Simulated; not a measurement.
# Hf15ZrS32 (charge −1): single-point calculation (part 1 of 2)

Hf15ZrS32 (defect cell, 48 atoms in the cell, total charge −1), computed with DFT, PBE, dispersion d3bj, plane waves, PAW, spin-polarised.

The structure derives from a Materials Project entry.

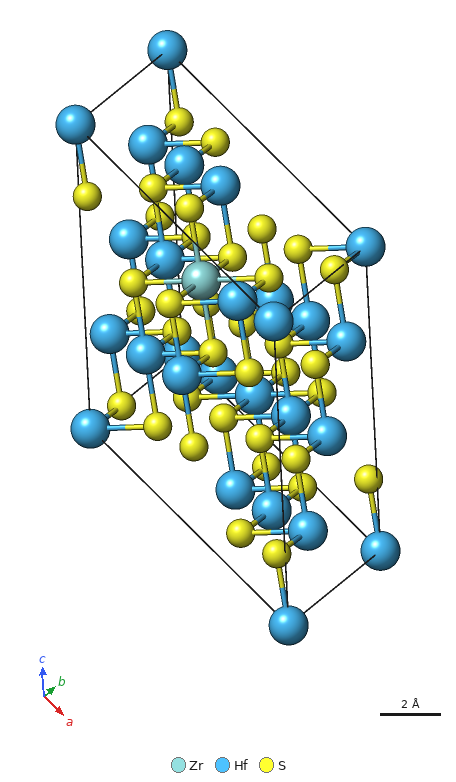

Figure 1. The structure as given in the input (ball-and-stick view of the cell of the calculation, seen slightly off an axis). An atom can appear more than once, as a periodic image. Near neighbours in the periodic cell (some may lie outside the picture): Zr has 6 S at 2.56 Å; Hf has 6 S at 2.54 Å; S has 3 Hf at 2.54 Å; S has 2 Hf at 2.54 Å and 1 Zr at 2.56 Å.

## Input
```yaml
crystal:
  lattice:
    - [-7.2117257121, -6.2455376718, -5.7703877395]
    - [7.2117257121, 6.2455376718, -5.7703877395]
    - [7.2117257121, -6.2455376718, 5.7703877395]
  atoms:
    - { symbol: Zr, position: [0.5, 0.25, 0.75], spin: 0.143 }
    - { symbol: Hf, position: [0.2499123644, 0.1249491001, 0.3748905368] }
    - { symbol: Hf, position: [0.5, 0.5000850075, 8.50075e-05] }
    - { symbol: Hf, position: [0.2499123644, 0.3750218276, 0.6249632643] }
    - { symbol: Hf, position: [0.5, 0.75, 0.25] }
    - { symbol: Hf, position: [1.0, 0.25, 0.25] }
    - { symbol: Hf, position: [0.2499454295, 0.6249662023, 0.8750370217] }
    - { symbol: Hf, position: [0.7500876356, 0.1249781724, 0.8750367357] }
    - { symbol: Hf, position: [0.5, -8.50075e-05, 0.4999149925] }
    - { symbol: Hf, position: [1.0, 0.500000293, 0.500000293] }
    - { symbol: Hf, position: [0.2499454295, 0.8749084078, 0.1249792272] }
    - { symbol: Hf, position: [0.7500876356, 0.3750508999, 0.1251094632] }
    - { symbol: Hf, position: [1.0, 0.75, 0.75] }
    - { symbol: Hf, position: [0.7500545705, 0.6250915922, 0.3750207728] }
    - { symbol: Hf, position: [0.0, -2.93e-07, -2.93e-07] }
    - { symbol: Hf, position: [0.7500545705, 0.8750337977, 0.6249629783] }
    - { symbol: S, position: [0.2928532993, 0.8762050167, 0.9166482827] }
    - { symbol: S, position: [0.0432820042, 0.7517170437, 0.5417579775] }
    - { symbol: S, position: [0.2931835082, 0.1263416989, 0.1664510442] }
    - { symbol: S, position: [0.0432820042, 0.0015240267, 0.7915649606] }
    - { symbol: S, position: [0.2929011316, 0.3762333428, 0.4166677888] }
    - { symbol: S, position: [0.7933685626, 0.8766412305, 0.4167273321] }
    - { symbol: S, position: [0.043447894, 0.2515662824, 0.0418385873] }
    - { symbol: S, position: [0.5430923672, 0.7516508357, 0.0416282802] }
    - { symbol: S, position: [0.2931835082, 0.6267324639, 0.6668418093] }
    - { symbol: S, position: [0.7929719083, 0.1262362838, 0.6666708589] }
    - { symbol: S, position: [0.043447894, 0.5016093067, 0.2918816116] }
    - { symbol: S, position: [0.5430923672, 0.0014640869, 0.2914415314] }
    - { symbol: S, position: [0.7952909129, 0.377098296, 0.9181926169], spin: 0.143 }
    - { symbol: S, position: [0.5429640464, 0.2509311524, 0.5397625811], spin: 0.143 }
    - { symbol: S, position: [0.7929719083, 0.6263010494, 0.1667356245] }
    - { symbol: S, position: [0.5429640464, 0.5032014653, 0.792032894], spin: 0.143 }
    - { symbol: S, position: [0.4570359536, 0.9967985347, 0.707967106], spin: 0.143 }
    - { symbol: S, position: [0.2070280917, 0.8736989506, 0.3332643755] }
    - { symbol: S, position: [0.4570359536, 0.2490688476, 0.9602374189], spin: 0.143 }
    - { symbol: S, position: [0.2047090871, 0.122901704, 0.5818073831], spin: 0.143 }
    - { symbol: S, position: [0.4569076328, 0.4985359131, 0.2085584686] }
    - { symbol: S, position: [0.956552106, 0.9983906933, 0.2081183884] }
    - { symbol: S, position: [0.2070280917, 0.3737637162, 0.8333291411] }
    - { symbol: S, position: [0.7068164918, 0.8732675361, 0.8331581907] }
    - { symbol: S, position: [0.4569076328, 0.7483491643, 0.4583717198] }
    - { symbol: S, position: [0.956552106, 0.2484337176, 0.4581614127] }
    - { symbol: S, position: [0.2066314374, 0.6233587695, 0.0832726679] }
    - { symbol: S, position: [0.7070988684, 0.1237666572, 0.0833322112] }
    - { symbol: S, position: [0.9567179958, 0.4984759733, 0.7084350394] }
    - { symbol: S, position: [0.7068164918, 0.3736583011, 0.3335489558] }
    - { symbol: S, position: [0.9567179958, 0.7482829563, 0.9582420225] }
    - { symbol: S, position: [0.7071467007, 0.6237949833, 0.5833517173] }
  host:
    lattice:
      - [3.6058628561, 0.0, 0.0]
      - [-1.802931428, 3.1227688359, 0.0]
      - [0.0, 0.0, 5.7703877395]
    atoms:
      - { symbol: Hf, position: [0.0, 0.0, 0.0] }
      - { symbol: S, position: [0.6666666667, 0.3333333333, 0.7476059871] }
      - { symbol: S, position: [0.3333333333, 0.6666666667, 0.2523940129] }
  symmetry: { detect: false }
total_charge: -1
basis:
  ecutwfc: 420
  xc_grid: 2
kpoints:
  mp_grid: { grid: [2, 2, 2], shift: [0.5, 0.5, 0.5] }
hamiltonian:
  xc: pbe
  dispersion: d3bj
scf:
  occupations: { method: gaussian, width: 0.01 }
output:
  forces: true
  eigenvalues: true
magnetization:
  spin_polarized: true
```

Command:
```bash
dft run input.yaml --threads 4 --pin off --max-ram 10240MiB --backend cpu --events-out ev --progress --plain --runs-dir out
```

## What the program printed
```
Engine: dft, aarch64-unknown-linux-gnu
Pseudopotentials: kind: paw
Pseudopotential: Zr, paw, valence charge 12, recommended cutoff 420 eV (normal), Zr.paw
Pseudopotential: Hf, paw, valence charge 26, recommended cutoff 420 eV (normal), Hf.paw
Pseudopotential: S, paw, valence charge 6, recommended cutoff 420 eV (normal), S.paw
Functional definition: PBE
  parameter kappa = 0.804
  parameter beta = 0.06672455060314922
  exchange = pbe_x(kappa = kappa, mu = beta*pi^2/3)
  correlation = pbe_c(beta = beta)
Crystal: 48 atoms, lattice volume = 1039.619 Å³
Basis set: ecut = 420 eV, 20319 PW (Γ), exchange–correlation on 150×150×150 points (8 copies of the dense FFT grid, shifted against one another)
Bands: 358, of which v1, the nominal top of the filled ones, is band 298 counted from 1 (297 counted from 0)
Symmetry: 1 space group operations
k-points: 4 of 8 (time reversal used)
Non-local potential: Zr, projectors of the file, l = 0: 3, l = 1: 2, l = 2: 2, l = 3: 2
Non-local potential: Hf, projectors of the file, l = 0: 3, l = 1: 2, l = 2: 2, l = 3: 3
Non-local potential: S, projectors of the file, l = 0: 2, l = 1: 2, l = 2: 2
PAW form: soft (Blöchl's): semilocal exchange-correlation on the pseudo side does not see the compensation charge
PAW one-centre angular grid: Zr, 590 points (default); XC on 64 Gauss nodes
PAW one-centre angular grid: Hf, 590 points (default); XC on 64 Gauss nodes
PAW one-centre angular grid: S, 110 points (default); XC on 64 Gauss nodes
Initial density: superposition of atomic densities (chi_scale 0.1, normalization cell, long waves kept (reshape's long-wave potential 0.11 eV rms))
Starting moments: Σ|m| = 1.001 μB on 7 of 48 sites
Initial wavefunctions: pseudopotential atomic-orbital guess
Functional: x = pbe(κ = 0.804, μ = 0.2195149727645171), c = pbe(β = 0.06672455060314922)
SCF iter   1: F=—  HF=-268971.897908 eV  |F-HF|=—  |Δ(HF+E_count)|=         —  Δρ=2.88e-2 (↑2.88e-2 ↓2.84e-2)  dr2=1.11e2  dr2_m=2.15e-2  M=0.054 μB ∫|m|=0.122 μB  β_m=0.30  ethr=3.10e-3  ⟨swp⟩=6.0  Hψ=9637  notcnv=0  defer=155
Mixer restart at iter 1: flushing history
preconditioner: auto → Resta (q_TF=auto, 2.486 Å⁻¹)  ε∞=5.4  [insulator: Δε(μ)=0.016 eV  Ē_g=11.816 eV  σ=0.010 eV  W_gap=0.74  n_scr=280 (ndim 8)  ℏωp=24.9 eV  f_vac=0.013  D(μ)=27.26/eV (n_scr^D=172)  ε∞_Penn≈5.4]
spin=Collinear: Resta preconditioning applied to the charge; magnetization (m = ρ↑ − ρ↓) channel mixes plain (no charge-response kernel on spin).
SCF iter   2: F=—  HF=-268955.300343 eV  |F-HF|=—  |Δ(HF+E_count)|=    1.66e1  Δρ=1.68e-2 (↑1.68e-2 ↓1.67e-2)  dr2=3.30e1  dr2_m=1.10e-2  M=0.180 μB ∫|m|=0.192 μB  β_m=0.46  ethr=3.10e-3  ⟨swp⟩=3.0  Hψ=4074  notcnv=0  defer=422
preconditioner: auto → Kerker (q_TF=auto, 2.486 Å⁻¹)  [metal: Δε(μ)=0.004 eV  Ē_g=11.561 eV  σ=0.010 eV  W_gap=0.24  n_scr=280 (ndim 8)  ℏωp=24.9 eV  f_vac=0.012  D(μ)=68.64/eV (n_scr^D=714)]
spin=Collinear: Kerker preconditioning applied to the charge; magnetization (m = ρ↑ − ρ↓) channel mixes plain (no charge-response kernel on spin).
SCF iter   3: F=—  HF=-268949.970794 eV  |F-HF|=—  |Δ(HF+E_count)|=    5.33e0  Δρ=6.94e-3 (↑6.74e-3 ↓6.94e-3)  dr2=3.44e0  dr2_m=1.44e-3  M=0.168 μB ∫|m|=0.177 μB  β_m=0.49  ethr=3.10e-3  ⟨swp⟩=3.0  Hψ=3734  notcnv=0  defer=422
SCF iter   4: F=—  HF=-268950.453646 eV  |F-HF|=—  |Δ(HF+E_count)|=   4.83e-1  Δρ=4.07e-3 (↑3.96e-3 ↓4.07e-3)  dr2=1.15e0  dr2_m=2.26e-4  M=0.077 μB ∫|m|=0.095 μB  β_m=0.55  ethr=5.78e-4  ⟨swp⟩=2.0  Hψ=4976  notcnv=0  defer=436
SCF iter   5: F=—  HF=-268950.595106 eV  |F-HF|=—  |Δ(HF+E_count)|=   1.41e-1  Δρ=1.63e-3 (↑1.63e-3 ↓1.60e-3)  dr2=2.84e-1  dr2_m=3.10e-5  M=0.022 μB ∫|m|=0.043 μB  β_m=0.78  ethr=1.94e-4  ⟨swp⟩=2.0  Hψ=4780  notcnv=0  defer=436
SCF iter   6: F=—  HF=-268950.593487 eV  |F-HF|=—  |Δ(HF+E_count)|=   1.62e-3  Δρ=7.43e-4 (↑7.26e-4 ↓7.43e-4)  dr2=6.61e-2  dr2_m=4.50e-6  M=0.010 μB ∫|m|=0.016 μB  β_m=0.89  ethr=4.78e-5  ⟨swp⟩=3.0  Hψ=4842  notcnv=0  defer=436
preconditioner: auto → Resta (q_TF=auto, 2.486 Å⁻¹)  ε∞=5.7  [insulator: Δε(μ)=0.021 eV  Ē_g=11.510 eV  σ=0.010 eV  W_gap=0.87  n_scr=280 (ndim 8)  ℏωp=24.9 eV  f_vac=0.032  D(μ)=21.19/eV (n_scr^D=136)  ε∞_Penn≈5.7]
spin=Collinear: Resta preconditioning applied to the charge; magnetization (m = ρ↑ − ρ↓) channel mixes plain (no charge-response kernel on spin).
SCF iter   7: F=—  HF=-268950.629057 eV  |F-HF|=—  |Δ(HF+E_count)|=   3.56e-2  Δρ=2.69e-4 (↑2.68e-4 ↓2.69e-4)  dr2=5.48e-3  dr2_m=3.38e-7  M=0.013 μB ∫|m|=0.016 μB  β_m=0.84  ethr=1.11e-5  ⟨swp⟩=3.0  Hψ=4665  notcnv=0  defer=436
SCF iter   8: F=—  HF=-268950.629399 eV  |F-HF|=—  |Δ(HF+E_count)|=   3.42e-4  Δρ=1.62e-4 (↑1.61e-4 ↓1.62e-4)  dr2=2.16e-3  dr2_m=2.57e-7  M=0.010 μB ∫|m|=0.012 μB  β_m=0.70  ethr=9.21e-7  ⟨swp⟩=2.2  Hψ=5298  notcnv=0  defer=436
SCF iter   9: F=—  HF=-268950.628764 eV  |F-HF|=—  |Δ(HF+E_count)|=   6.35e-4  Δρ=6.32e-5 (↑6.25e-5 ↓6.32e-5)  dr2=5.07e-4  dr2_m=1.00e-7  M=0.008 μB ∫|m|=0.010 μB  β_m=0.85  ethr=3.62e-7  ⟨swp⟩=2.0  Hψ=5046  notcnv=0  defer=436
SCF iter  10: F=—  HF=-268950.628975 eV  |F-HF|=—  |Δ(HF+E_count)|=   2.10e-4  Δρ=2.42e-5 (↑2.42e-5 ↓2.42e-5)  dr2=5.46e-5  dr2_m=3.44e-8  M=0.005 μB ∫|m|=0.006 μB  β_m=0.90  ethr=8.52e-8  ⟨swp⟩=2.0  Hψ=4659  notcnv=0  defer=436
SCF iter  11: F=—  HF=-268950.629005 eV  |F-HF|=—  |Δ(HF+E_count)|=   2.99e-5  Δρ=7.06e-6 (↑7.06e-6 ↓6.91e-6)  dr2=6.37e-6  dr2_m=1.33e-8  M=0.003 μB ∫|m|=0.004 μB  β_m=0.92  ethr=9.17e-9  ⟨swp⟩=2.0  Hψ=5174  notcnv=0  defer=436
SCF iter  12: F=—  HF=-268950.629008 eV  |F-HF|=—  |Δ(HF+E_count)|=   3.16e-6  Δρ=4.43e-6 (↑4.43e-6 ↓4.28e-6)  dr2=1.23e-6  dr2_m=6.93e-9  M=0.002 μB ∫|m|=0.003 μB  β_m=0.79  ethr=1.07e-9  ⟨swp⟩=2.0  Hψ=5227  notcnv=0  defer=436
SCF iter  13: F=—  HF=-268950.629008 eV  |F-HF|=—  |Δ(HF+E_count)|=   4.36e-8  Δρ=2.34e-6 (↑2.34e-6 ↓2.21e-6)  dr2=2.72e-7  dr2_m=4.37e-9  M=0.002 μB ∫|m|=0.002 μB  β_m=0.67  ethr=2.07e-10  ⟨swp⟩=2.0  Hψ=5242  notcnv=0  defer=436
SCF iter  14: F=—  HF=-268950.629008 eV  |F-HF|=—  |Δ(HF+E_count)|=   5.76e-9  Δρ=1.12e-6 (↑1.12e-6 ↓9.50e-7)  dr2=5.00e-8  dr2_m=2.60e-9  M=0.002 μB ∫|m|=0.002 μB  β_m=0.70  ethr=1.68e-11  ⟨swp⟩=10.5  Hψ=15349  notcnv=0
SCF iter  15: F=—  HF=-268950.629008 eV  |F-HF|=—  |Δ(HF+E_count)|=   5.75e-8  Δρ=5.48e-7 (↑5.48e-7 ↓5.01e-7)  dr2=6.69e-9  dr2_m=1.49e-9  M=0.001 μB ∫|m|=0.001 μB  β_m=0.85  ethr=8.40e-12  ⟨swp⟩=4.0  Hψ=7569  notcnv=0
SCF iter  16: F=—  HF=-268950.629008 eV  |F-HF|=—  |Δ(HF+E_count)|=   1.72e-8  Δρ=3.26e-7 (↑3.26e-7 ↓2.58e-7)  dr2=1.55e-9  dr2_m=6.70e-10  M=0.001 μB ∫|m|=0.001 μB  β_m=0.93  ethr=1.12e-12  ⟨swp⟩=3.0  Hψ=6824  notcnv=0
SCF iter  17: F=-268950.629008 eV  HF=-268950.629008 eV  |F-HF|=2.33e-10  |Δ(HF+E_count)|=   4.13e-9  Δρ=1.86e-7 (↑1.86e-7 ↓1.85e-7)  dr2=2.37e-10  dr2_m=2.95e-10  M=0.001 μB ∫|m|=0.001 μB  ethr=1.00e-12  ⟨swp⟩=3.0  Hψ=5843  notcnv=0
SCF 1 converged in 17 iterations: F = -268950.629008 eV  dr2 = 2.37e-10
  greatest PAW one-centre occupation: 0.999 electrons in one spin orbital (limit 2), on the Hf atom at site 12 (counted from 0), in its partial waves of l = 0
```

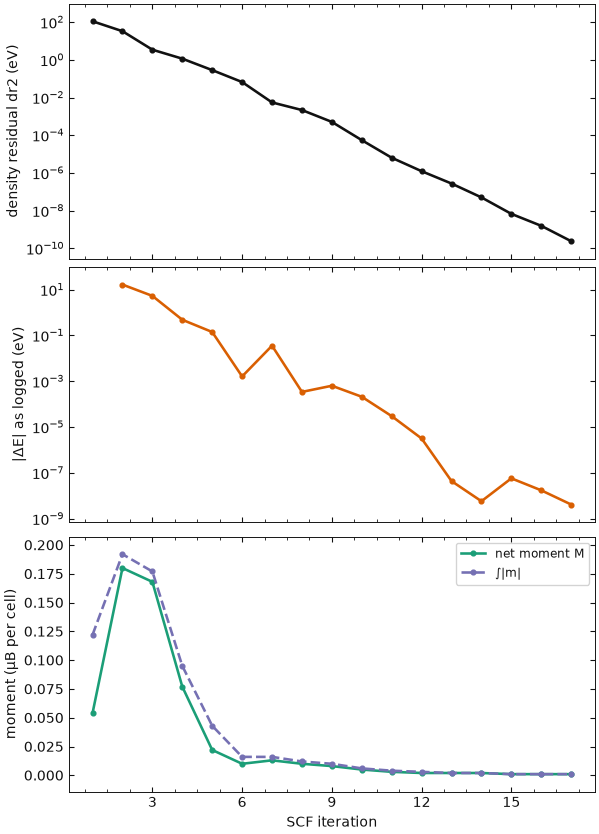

Figure 2. Convergence of the self-consistent field: density residual dr2, size of the energy change and magnetic moment against the SCF iteration. The residual falls at every step. The net moment goes from 0.1 to 0.0 μB per cell, and ∫|m| falls to zero.

```
WARN: the starting moments were not kept: the SCF closed with an absolute magnetisation of 6.4e-4 μB, where they sum to 1.001 μB in size (7 sites). That is at most 0.1 of that sum. Measured as dr2_m measures the in/out step, that magnetisation stands 2.9e-9 eV from none, at or under the dr2_threshold of 1.0e-7 eV: it is no larger than a step whose dr2_m would equal this threshold. The system may hold no moment; this SCF shows only that its start led to no more than that. To try another start: raise the starting moments (crystal.atoms[].spin, magnetization.per_species, magnetization.initial_magnetization, or on a non-collinear deck that types none of these the spinor_matrix: blocks that start its atoms; where the total moment is fixed, keep their sum and leave initial_magnetization as it is; typed ones take the place of any that the run laid by itself, positive ones on a crystal's lanthanoids without a Hubbard term where scf.initial_density.shell_occupations: [] is typed) or, if the notice of its spin-set hold's release reads "site moments contracting" or "site moments show no strong build", lengthen the hold (scf.mixing.spin_hold: { on: { confirm: 4 } }). Each may lead to a state that holds a moment. A second SCF, from the converged charge density, with the starting moments and any scf.initial_density.shell_occupations laid on it anew, would have followed, and was not run: the deck does not ask for one (magnetization.retry_lost_moments is false, the default). To let it run, set magnetization.retry_lost_moments: true and run the deck again, where that key's refused combinations let it; where memory then withholds it, that run's warning says so.
SCF converged after 17 iterations
Magnetization: 0.0005 μB (297.5003 up, 297.4997 down)
Absolute magnetization: 0.0007 μB (∫|ρ↑−ρ↓|, with the PAW one-centre terms)
Spin contamination: 0.0000 ħ² per cell (⟨S²⟩ above its minimum at these occupations)
Per-site moments (μB) at R_I (Å): [(2.6963199859022692e-5, 1.0568322317272207), (1.2630482415738654e-5, 1.0475525760528712), (1.2570596161612274e-5, 1.0476395337776683), (1.2605286724510639e-5, 1.0475525760528708), (1.410041118669757e-5, 1.04891257772301), (1.1988719186767378e-5, 1.0481475052800409), (1.2036082311884503e-5, 1.047959012065034), (1.260490896427793e-5, 1.0475525760528708), (1.2569920859392235e-5, 1.0476395337776683), (1.3784954987435907e-5, 1.0486140768420216), (1.2021169688910014e-5, 1.0479590120650337), (1.2631008615830654e-5, 1.0475525760528712), (1.1402003126924414e-5, 1.0479878456802463), (1.201803100401119e-5, 1.0479590120650337), (1.3784292105870427e-5, 1.048614076842021), (1.2038947878846176e-5, 1.0479590120650337), (2.7791204506110975e-6, 1.0479878456802463), (4.230914289681486e-8, 1.0488047030264285), (-2.864664835739291e-7, 1.0485018292878032), (2.685252957978969e-9, 1.0488047029949277), (2.985693121305279e-6, 1.0481475052800409), (-1.762944441691465e-7, 1.0488188972115025), (1.3018043288692201e-8, 1.0486140768420213), (-6.52941347896611e-8, 1.0486098409766287), (-2.8389858959915226e-7, 1.0485018292561692), (2.9860000157656645e-6, 1.0479590120650337), (-2.925848169928682e-8, 1.0486140768420216), (-2.759935553185287e-8, 1.048609840976846), (-1.5904009434460908e-7, 1.0475851886430867), (1.937891225022211e-7, 1.0475525760528712), (2.9870662882514547e-6, 1.0479590120650337), (2.45022893071276e-7, 1.0475525760528708), (2.453244026388171e-7, 1.0475525760528708), (2.986887505683982e-6, 1.0479590120650337), (1.9337607421812337e-7, 1.0475525760528712), (-1.5915536490268277e-7, 1.0475851886430876), (-2.6283260902957945e-8, 1.0486098409768463), (-2.959220852601956e-8, 1.048614076842021), (2.98648204208492e-6, 1.047959012065034), (-2.844259538529969e-7, 1.0485018292561696), (-6.579240790542584e-8, 1.0486098409766291), (1.3067297028333218e-8, 1.0486140768420218), (-1.7655890285629306e-7, 1.0488188972115027), (2.9854751253383917e-6, 1.0481475052800409), (3.2124603749745534e-9, 1.0488047029949288), (-2.862632518718849e-7, 1.048501829287803), (4.1982700509396684e-8, 1.0488047030264276), (2.779399480595037e-6, 1.0479878456802465)]
Free energy (F): -268950.629008 eV
Harris-Foulkes:  -268950.629008 eV  (|F-HF|=2.33e-10)
Internal energy: -268950.627584 eV  (E = F + TS)
E sigma→0 (E₀):  -268950.628296 eV
Entropy (-TS):   -0.001423 eV (-0.030 meV/atom)
Fermi energy:    10.496199 eV
--- Per-component energies (eV) ---
  E_band       = -3007.130997
  E_kinetic    = 10093.555805
  E_local      = -122375.321059  (includes V_loc(G=0)·N_el)
  E_nonlocal   = -17665.501160
  E_hartree    = 56404.419888
  E_xc         = -7784.259161
  E_vxc        = -7000.119296  (∫ρ·V_xc dr)
  E_paw        = -126068.545487  (= ΣΔE_a)
  E_vpaw       = 21131.416843  (= ΣTr[D̂ρ^β])
  E_aug_tail   = 0.000054  (compensation charges beyond the density's cutoff)
  E_ewald      = -61538.546227
  E_disp       = -16.430238  (pairwise vdW)
  E_smearing   = -0.001423  (= −TS)
  E_closure    = -0.000000  (closes the sum)
  E_deformation_potential = -16.417485  (in the stress; not in F)
  Σ components = -268950.629008   (vs F -268950.629008, Δ=0.00e0)
```

Timing: the run behind this (48 atoms in its input) needed 5.6 min on 4 threads of Arm Neoverse V2, with a peak memory of 6.9 GiB. The machine was shared, and the program was a development build.
